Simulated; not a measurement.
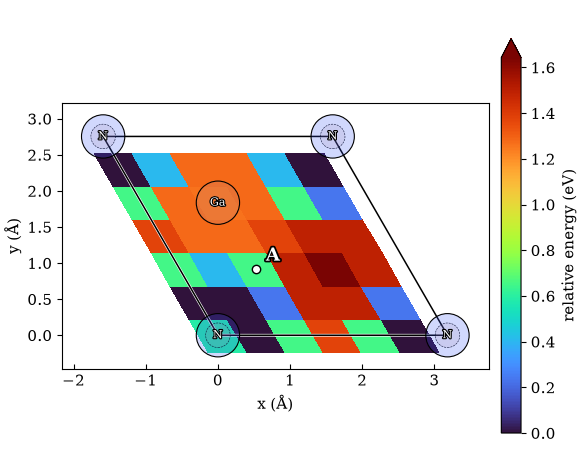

O on a GaN(111) slab cut from the F-43m phase, its upper half relaxed before the scan (4 atoms of substrate and one adsorbate in a 1 × 1 cell). 
- O is moved over the surface cell; relaxed at each place: the height of the adsorbate's atoms; substrate rigid; the origin of the map has the adsorbate above N3.
- Places are given modulo a cell vector. The map is drawn in real space over the plane of the surface.
- The scan uses a 6 × 6 grid; 10 points were computed and 26 follow by symmetry.
- Energies are in eV, from the lowest grid point.
- Energies and slopes of some neighbouring points disagree (a jump in structure or state, or too coarse a mesh). The magnetic moment jumps between some neighbouring points. With one adsorbate in each 1 × 1 cell, its nearest image is 3.2 Å away, so neighbouring adsorbates interact.
- The calculation used DFT PBEsol, scalar-relativistic, plane waves, PAW. Settings: cutoff 420 eV, k-mesh 9×9×1, gaussian smearing 0.05 eV, spin-polarised.

The picture shows one coloured cell a grid point, labelled circles for the atoms of the top layer and small ones for the second layer, the outline of one cell of the plane, one colour for all values above the top of the scale, the point A.

### Is A at rest? If not, where is it pushed?

A, at (2/6, 2/6) of the cell vectors, is not a stationary point. The computed force is 3.2 eV/Å in the plane, pointing down in the picture (components −1.0 and −3.0 eV/Å).

PAW datasets: the set soft_1.

Cost: the run behind this (5 atoms in its input) took 16 min on one thread of Intel Xeon 6975P-C (Granite Rapids). Command: `dft run input.yaml --threads 1 --pin off --max-ram 3072MiB --backend cpu --events-out ev --progress --plain --runs-dir out`. The host was shared with other jobs. The program was a development build.
